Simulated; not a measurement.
Below: the site moment of CrPdO2, space group R-3m.

Method: PBEsol; plane-wave spin-polarised DFT, collinear, default PAW files, self-consistent single point. Run with cutoff 420 eV, 10×5×10 k-mesh, Fermi-Dirac occupations, smearing width 0.1 eV, search for lower states off, initial order antiferro q=(0,1/2,1/2) +-, supercell matrix ([1, 0, 0], [0, 2, 0], [0, 1, 1]), start orbitals atoms, starting moments 3 -3 0 0 0 0 0 0 μB. Functional: PBEsol. The state is antiferromagnetic and need not be the lowest. The cell is a computed entry of a database, at its computed volume; whether it is the phase that this substance takes at low temperature was not checked, so the results belong to this structure alone. The program's own search for lower states was off in the run that this rests on. This state has no gap, for one spin at least. Whether the real crystal is a metal was not checked: correlation or a distortion that this level or cell lacks can open a gap in such compounds.

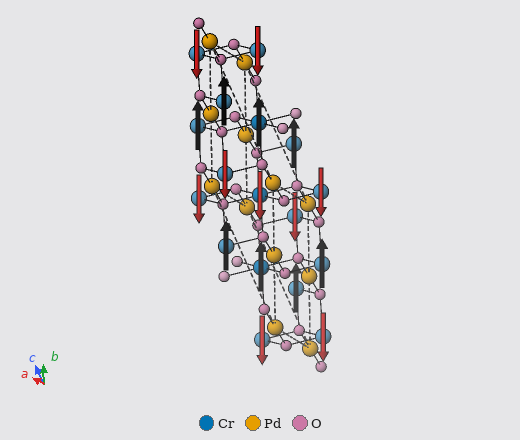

Site moment as arrows, the longest 2.21 μB. Up and down stand for the sign. Arrows give size and sign along the axis of quantisation, drawn up and down the page. The two directions have two colours. Some periodic images of atoms are drawn too.

What does this show?

Of the site moment by atom, the largest in size is 2.21 μB, on Cr1. Opposed moments of equal size cancel, so the cell has no net moment. Symmetry leaves 3 kinds of site among the 8 atoms, and equivalent atoms carry values of equal size.

Site moment by atom:

```
atom  site moment (μB)
 Cr1              2.21
 Cr2             -2.21
 Pd3             -0.02
 Pd4              0.02
  O5              0.00
  O6              0.00
  O7              0.00
  O8              0.00
```

The run (SCF, PBEsol, spin-polarised, CrPdO2, 8 atoms, k-mesh 10×5×10, cutoff 420 eV) took 22 s on 2 threads of Arm Neoverse V2, shared host.

[Logs and program files are shortened in this print: banners, set-up blocks, solver, clock and traceback lines can be left out without a mark of their own.]

[Logs are printed without paths, hosts, clocks, repeated set-up lines and the standing remarks that a program may print on its own settings, such as how far it seeks lower states.]

[Hosts, paths, dates, database ids (printed as entryN), source tags and the programs' standing remarks are cut or masked in the printed files.]

[Where a cell is said to come from a database of computed structures, the database is the Materials Project.]
